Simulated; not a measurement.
## How little is enough? Convergence of the optics of CsI

Which mesh, basis and number of bands does the spectrum of CsI need?

Method: DFT, PBE, plane-wave PAW, default files, scalar-relativistic, independent-particle optical response without local fields.

### 1. The structure

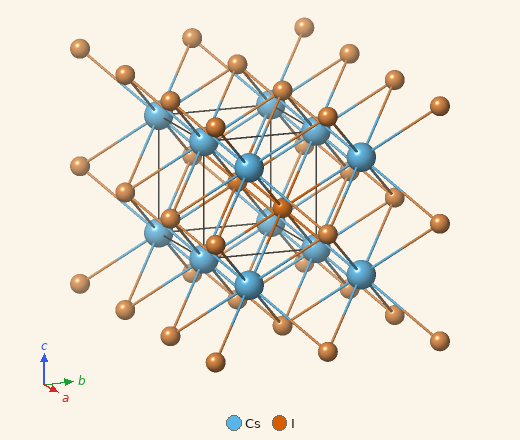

The cell as given, slightly off an axis (caesium blue, iodine orange). 2×1×1 cells are drawn. Some periodic images of atoms are drawn too.

### 2. Ground state and bands

First the ground state: is it a metal or has it a gap?

Contents of input.yaml:

```yaml
crystal:
  lattice:
    - [4.5667, 0.0, 0.0]
    - [0.0, 4.5667, 0.0]
    - [0.0, 0.0, 4.5667]
  atoms:
    - { symbol: Cs, position: [0.0, 0.0, 0.0] }
    - { symbol: I, position: [0.5, 0.5, 0.5] }
kpoints:
  mp_grid: { grid: [5, 5, 5] }
  band_path:
    path:
      - [[0.0, 0.0, 0.0], [0.0, 0.5, 0.0], [0.5, 0.5, 0.0], [0.0, 0.0, 0.0], [0.5, 0.5, 0.5], [0.0, 0.5, 0.0]]
      - [[0.5, 0.5, 0.0], [0.5, 0.5, 0.5]]
    npoints: 8
scf:
  occupations: { method: fermi_dirac, width: 0.05 }
  n_extra_bands: 6
hamiltonian:
  xc: pbe
  pseudopotentials: { kind: paw }
output:
  forces: true
  stress: true
  populations: true
  write_bands: true
```

The run is started by

```console
$ dft run input.yaml --threads 4 --pin off --max-ram 8192MiB --backend cpu --events-out ev --progress --plain --runs-dir out
```

The program printed:

```text
[...]
Crystal: 2 atoms, lattice volume = 95.237 Å³
Basis set: ecut = 420 eV, 1863 PW (Γ), exchange–correlation on 64×64×64 points (8 copies of the dense FFT grid, shifted against one another)
Bands: 19, of which v1, the nominal top of the filled ones, is band 13 counted from 1 (12 counted from 0)
[...]
Space group: Pm-3m (ITA 221), of the structure as read, at distance tolerance 4.6e-5 Å
k-points: 10 of 125
[...]
preconditioner: auto → Resta (q_TF=auto, 2.197 Å⁻¹)  ε∞=2.5  [insulator: Δε(μ)=3.943 eV  Ē_g=11.466 eV  σ=0.050 eV  W_gap=1.00  n_scr=18 (ndim 8)  ℏωp=14.2 eV  f_vac=0.025  D(μ)=0.00/eV (n_scr^D=0)  ε∞_Penn≈2.5]
[...]
SCF 1 converged in 6 iterations: F = -13186.738789 eV  dr2 = 1.38e-8
[...]
SCF converged after 6 iterations
Free energy (F): -13186.738789 eV
[...]
Fermi energy:    5.979176 eV
[...]
```

Wall time 1.3 s (4 threads of Arm Neoverse V1, shared host); peak memory 0.3 GiB; 3.8 s of CPU time.

There is a gap, 3.89 eV on the path, so no carriers' term is needed. The cell is left with a pressure of 0.8 GPa, as it stands unrelaxed at this level.

### 3. Spectrum

The spectrum is a sum over vertical transitions between filled and empty bands at the fixed density, so many empty bands are needed.

input.yaml, the sections that differ from step 2:

```yaml
kpoints:
  mp_grid: { grid: [5, 5, 5] }
scf:
  occupations: { method: fixed }
output:
  optics:
    e_range: [0, 15]
    de: 0.05
    sigma: 0.15
    nscf_kmesh: { grid: [8, 8, 8] }
    bands: { spectra_wanted_up_to: 15 }
# crystal, hamiltonian: as in step 2
```

The program printed:

```text
[...]
Crystal: 2 atoms, lattice volume = 95.237 Å³
Basis set: ecut = 420 eV, 1863 PW (Γ)
Bands: 17, of which v1, the nominal top of the filled ones, is band 13 counted from 1 (12 counted from 0)
[...]
k-points: 10 of 125
[...]
SCF 1 converged in 9 iterations: F = -13186.738783 eV  dr2 = 2.28e-12
[...]
SCF converged after 9 iterations
Free energy (F): -13186.738783 eV
[...]
Fermi energy:    3.937643 eV
[...]
(head of the table of spectra)
# eps_inf(xx yy zz) = 3.725919 3.725919 3.725919
# eps_inf_bands = all
# eps_inf_summed_bands(xx yy zz) = 3.685551 3.685551 3.685551
# eps_inf_completed(xx yy zz) = 3.725919 3.725919 3.725919
# k_sum = mesh_cells
# eps2_relative_error = 0.0007
# eps_inf_relative_error = 0.0043
# f_sum_n_eff(xx yy zz) = 17.613605 17.613605 17.613605 of n_electrons = 26.000000
# f_sum_n_eff_momentum_only(xx yy zz) = 14.231963 14.231963 14.231963
# n_bands = 43
# n_bands_set_by = photon_energy
# valid_up_to_ev = 20.731535
# evaluated_top_ev = 66.350000
# all_electron_strengths = true
# band_completion = completed
# lanczos_steps = 5
# wanted_up_to_ev = 15.000000
# change_inside_cells = 0.0001 (estimated)
```

The job ended after 12 s (4 threads; peak memory 0.79 GiB; 46 s of CPU time).

The Im ε, any direction has structure finer than the step of the table below, so its rows give means over 1 eV, whole bins alone (the curve runs from 0 to 15 eV). Peaks (eV: height): 5.6: 7.32, 7.4: 6.61, 12.2: 3.07.

Table of Im ε, any direction by photon energy; means over each step:

```
photon energy (eV)  Im ε, any direction
                 3                    0
                 4                0.318
                 5                 3.01
                 6                 6.37
                 7                 5.06
                 8                 2.95
                 9                 1.23
                10                 1.49
                11                 1.76
                12                 2.50
                13                 2.61
                14                 2.32
```

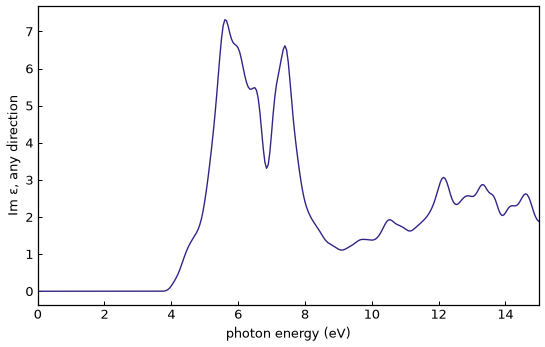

Im ε, any direction, plotted against photon energy.

### 4. K-mesh of the sum at mesh points

A plain sum over mesh points converges slowly, because sharp features of the joint density of states are sampled at few places.

Edit input.yaml of step 3 so:

```diff
@@ -20,3 +20,4 @@
     sigma: 0.15
-    nscf_kmesh: { grid: [8, 8, 8] }
+    nscf_kmesh: { grid: [3, 3, 3] }
+    kdotp_interpolation: "off"
     bands: { spectra_wanted_up_to: 15 }
```

The other runs of the series differ from it in this setting alone.

```
k-mesh of the sum at mesh points  electronic dielectric constant ε∞, mean over x, y and z (by symmetry where fewer were run)  against the last (%)  curve against the last (%)   time  memory (GiB)
                           3×3×3                                                                                       3.905                 +4.82                        49.3  1.8 s          0.29
                           4×4×4                                                                                       3.777                 +1.36                        35.7  2.3 s           0.3
                           5×5×5                                                                                        3.74                 +0.38                        28.1  2.4 s           0.3
                           7×7×7                                                                                       3.727                 +0.03                        15.4  3.2 s          0.34
                        10×10×10                                                                                       3.726                 +0.00                         8.7  6.1 s          0.47
                        13×13×13                                                                                       3.726                 +0.00                         0.0  8.7 s          0.57
```

The curve's departure is the area between Im ε of a run and of the last, over the area under the last, as far as both reach. Times are for 4 threads of Arm Neoverse V1, shared host.

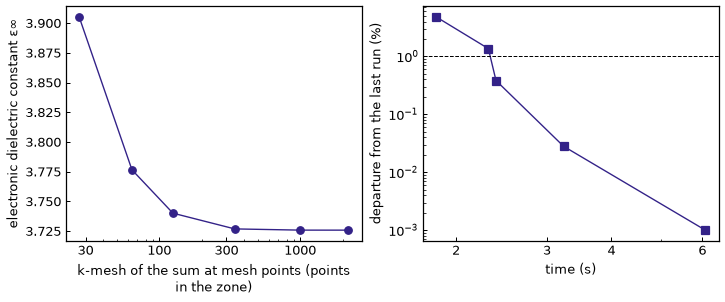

The result against the k-mesh of the sum at mesh points, and its departure from the last run against time; the dashed line marks 1 %.

The Im ε has structure finer than the step of the table below, so its rows give means over 1 eV, whole bins alone (the curve runs from 0 to 15 eV). Peaks (eV: height): 3×3×3 4.0: 3.38, 5.5: 17.7, 6.5: 10.7, 7.2: 6.88, 11.8: 5.57, 14.8: 5.81; 7×7×7 5.5: 7.91, 6.0: 8.31, 6.7: 5.77, 7.5: 7.26, 9.4: 2.03, 12.2: 3.02, 12.9: 3.40; 13×13×13 5.7: 7.32, 7.3: 6.37, 12.2: 3.01.

The runs together. Im ε against photon energy; means over each step:

```
photon energy (eV)  3×3×3  7×7×7  13×13×13
                 3      0      0         0
                 4   1.38  0.374     0.311
                 5   4.10   3.01      3.04
                 6   5.26   6.22      6.34
                 7   4.68   5.11      5.06
                 8   3.71   2.94      2.96
                 9  0.834   1.34      1.24
                10   1.26   1.47      1.46
                11   2.11   1.69      1.77
                12   2.60   2.54      2.51
                13   1.99   2.60      2.59
                14   2.43   2.34      2.33
```

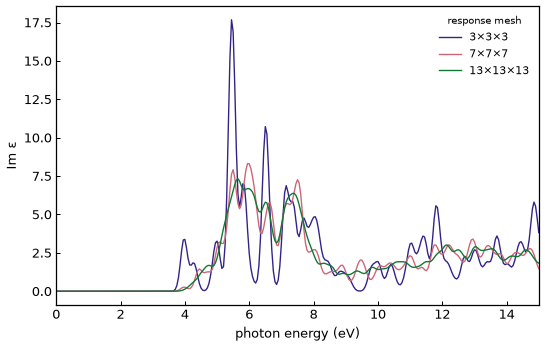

Im ε against photon energy.

From 5×5×5 on, the result stays within 1 % of the last run, at 27 % of its time. The curve still moves by 9 % between the last two runs.

### 5. K-mesh with k·p interpolation

Interpolation inside the mesh's cells should converge on much coarser meshes.

Edit input.yaml of step 4 so:

```diff
@@ -20,4 +20,3 @@
     sigma: 0.15
-    nscf_kmesh: { grid: [3, 3, 3] }
-    kdotp_interpolation: "off"
+    nscf_kmesh: { grid: [4, 4, 4] }
     bands: { spectra_wanted_up_to: 15 }
```

The other runs of the series differ from it in this setting alone.

```
k-mesh with k·p interpolation  electronic dielectric constant ε∞, mean over x, y and z (by symmetry where fewer were run)  against the last (%)  main peak (eV)  curve against the last (%)   time  memory (GiB)
                        4×4×4                                                                                       3.726                 +0.01            5.62                         0.1  5.5 s          0.56
                        6×6×6                                                                                       3.726                 +0.00            5.62                         0.1  9.1 s          0.62
                        8×8×8                                                                                       3.726                 +0.00            5.62                         0.0   12 s          0.79
                     10×10×10                                                                                       3.726                 +0.00            5.62                         0.0   17 s          0.96
```

Times are for 4 threads of Arm Neoverse V1, shared host.

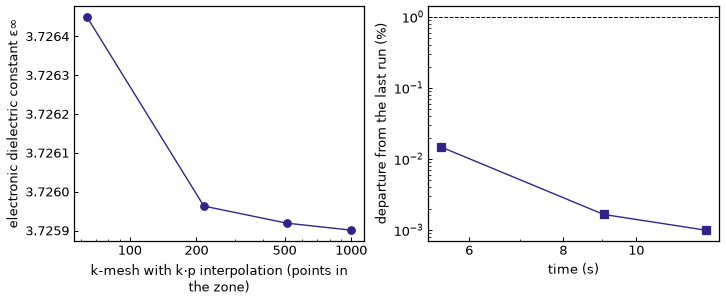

The result against the k-mesh with k·p interpolation, and its departure from the last run against time; the dashed line marks 1 %.

The Im ε has structure finer than the step of the table below, so its rows give means over 1 eV, whole bins alone (the curve runs from 0 to 15 eV). Peaks (eV: height): 4×4×4 5.6: 7.31, 7.4: 6.62, 12.2: 3.08; 8×8×8 5.6: 7.32, 7.4: 6.61, 12.2: 3.07; 10×10×10 5.6: 7.32, 7.4: 6.61, 12.2: 3.07.

The runs together. The Im ε by photon energy; means over each step:

```
photon energy (eV)  4×4×4  8×8×8  10×10×10
                 3      0      0         0
                 4  0.317  0.318     0.318
                 5   3.01   3.01      3.01
                 6   6.37   6.37      6.37
                 7   5.06   5.06      5.06
                 8   2.95   2.95      2.95
                 9   1.23   1.23      1.23
                10   1.49   1.49      1.49
                11   1.76   1.76      1.76
                12   2.51   2.50      2.50
                13   2.61   2.61      2.61
                14   2.33   2.32      2.32
```

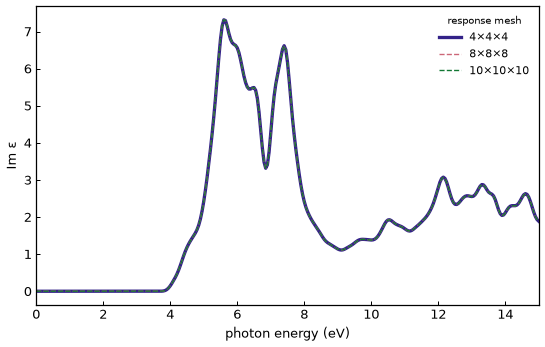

Im ε, plotted against photon energy.

Even the cheapest run, 4×4×4, lies within 1 % of the last. The whole curve is within 5 % from 4×4×4 on.

### 6. Number of bands

Each empty band adds transitions at higher energy and a little to the static response.

Edit input.yaml of step 5 so:

```diff
@@ -20,3 +20,3 @@
     sigma: 0.15
-    nscf_kmesh: { grid: [4, 4, 4] }
-    bands: { spectra_wanted_up_to: 15 }
+    nscf_kmesh: { grid: [8, 8, 8] }
+    bands: { spectra_wanted_up_to: 6 }
```

The other runs of the series differ from it in this setting alone.

```
number of bands  ε∞ from the summed bands alone  against the last (%)  main peak (eV)   time  memory (GiB)
       24 bands                           3.575                 -3.98            5.62  7.7 s          0.56
       32 bands                           3.649                 -1.97            5.62   10 s          0.69
       43 bands                           3.686                 -1.00            5.62   12 s          0.79
       70 bands                           3.715                 -0.21            5.62   16 s          0.94
      103 bands                           3.723                 +0.00            5.62   23 s           1.2
```

Times are for 4 threads of Arm Neoverse V1, shared host.

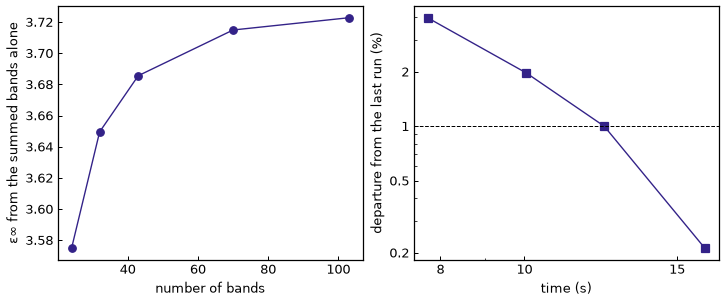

The result against the number of bands, and its departure from the last run against time; the dashed line marks 1 %.

The runs together. Im ε against photon energy; read off at these points:

```
photon energy (eV)  24 bands  43 bands = 103 bands
             3.500         0                     0
             3.750   0.00252               0.00251
             4.000     0.145                 0.145
             4.250     0.571                 0.571
             4.500      1.18                  1.18
             4.750      1.57                  1.57
             5.000      2.42                  2.42
             5.250      4.24                  4.24
             5.500      6.79                  6.79
             5.600      7.31                  7.32
             5.750      6.96                  6.96
             6.000      6.56                  6.56
             6.250      5.63                  5.63
             6.500      5.49                  5.49
```

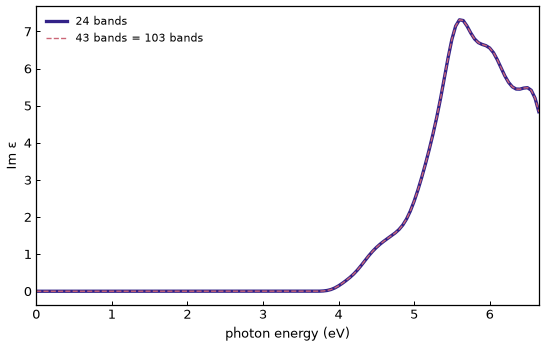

Im ε, plotted against photon energy.

From 43 bands on, the result stays within 1 % of the last run, at 53 % of its time. With the program's estimate for the higher bands added, the runs give 3.726 to 3.727, so the estimate removes most of this error.

### 7. Basis size

The basis has to describe filled and empty states alike.

Edit input.yaml of step 6 so:

```diff
@@ -15,2 +15,4 @@
   pseudopotentials: { kind: paw }
+basis:
+  ecutwfc: 230.0
 output:
@@ -21,2 +23,2 @@
     nscf_kmesh: { grid: [8, 8, 8] }
-    bands: { spectra_wanted_up_to: 6 }
+    bands: { spectra_wanted_up_to: 15 }
```

The other runs of the series differ from it in this setting alone.

```
basis size  electronic dielectric constant ε∞, mean over x, y and z (by symmetry where fewer were run)  against the last (%)  main peak (eV)  curve against the last (%)   time  memory (GiB)
    230 eV                                                                                       3.711                 -0.39            5.62                         1.0  6.8 s          0.71
    290 eV                                                                                       3.725                 -0.03            5.62                         0.2  8.4 s          0.74
    360 eV                                                                                       3.726                 -0.01            5.62                         0.0   10 s          0.76
    420 eV                                                                                       3.726                 -0.00            5.62                         0.0   12 s          0.79
    520 eV                                                                                       3.726                 -0.00            5.62                         0.0   15 s          0.86
    670 eV                                                                                       3.726                 +0.00            5.62                         0.0   20 s          0.97
```

Times are for 4 threads of Arm Neoverse V1, shared host.

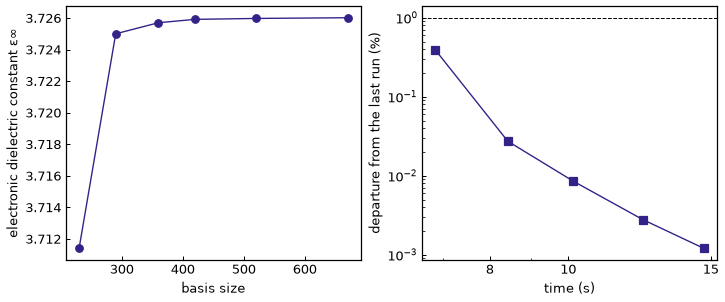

The result against the basis size, and its departure from the last run against time; the dashed line marks 1 %.

Even the cheapest run, 230 eV, lies within 1 % of the last. The whole curve is within 5 % from 230 eV on.

### 8. K-mesh of the static perturbation run

This series holds local fields and the functional's kernel, unlike the sums above. Perturbation theory needs no empty bands, but the field response converges with the mesh more slowly than the energy.

input.yaml, the sections that differ from step 7:

```yaml
kpoints:
  mp_grid: { grid: [3, 3, 3] }
dielectric:
  field_mesh: kpoints
# crystal, scf, hamiltonian: as in step 7
# basis: removed
# output: removed
```

The other runs of the series differ from it in this setting alone.

```
k-mesh of the static perturbation run  electronic dielectric constant ε∞, mean over x, y and z (by symmetry where fewer were run)  against the last (%)   time  memory (GiB)
                                3×3×3                                                                                       3.281                 -1.99  1.4 s          0.33
                                4×4×4                                                                                       3.327                 -0.60  2.6 s          0.39
                                5×5×5                                                                                       3.341                 -0.18  2.8 s          0.39
                                7×7×7                                                                                       3.347                 +0.00  5.7 s          0.49
```

Times are for 4 threads of Arm Neoverse V1, shared host.

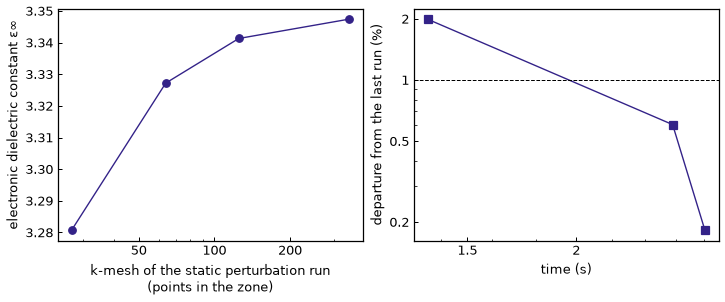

The result against the k-mesh of the static perturbation run, and its departure from the last run against time; the dashed line marks 1 %.

From 4×4×4 on, the result stays within 1 % of the last run, at 45 % of its time.

### 9. Outcome

| Property | Result |
| --- | --- |
| k-mesh of the sum at mesh points | 5×5×5 (3.740, 2.4 s) |
| k-mesh with k·p interpolation | 4×4×4 (3.726, 5.5 s) |
| number of bands | 43 bands (3.686, 12 s) |
| basis size | 230 eV (3.711, 6.8 s) |
| k-mesh of the static perturbation run | 4×4×4 (3.327, 2.6 s) |

In words: Settings that hold the static response within 1 %: k-mesh of the sum at mesh points: 5×5×5; number of bands (summed bands alone): 43 bands; k-mesh of the static perturbation run: 4×4×4; basis size: 230 eV; k-mesh with k·p interpolation: 4×4×4. The static response is most sensitive to the k-mesh of the sum at mesh points, where the cheapest run is off by 4.8 %. For the whole curve within 5 %: k-mesh with k·p interpolation: 4×4×4; basis size: 230 eV. Converging each setting alone doesn't prove that they hold together. Convergence concerns the numerics only. In the base spectrum excitons and phonon-assisted transitions are missing, and so are local fields; PBE gaps are as a rule too small, which pulls the onset down and ε∞ up. In the base run ε includes the program's bounded estimate of what the bands above those summed add. Spin-orbit coupling is left out although heavy atoms are present.

[Logs are printed without paths, hosts, clocks, repeated set-up lines and the standing remarks that a program may print on its own settings, such as how far it seeks lower states.]

[Hosts, paths, dates, database ids (printed as entryN), source tags and the programs' standing remarks are cut or masked in the printed files.]
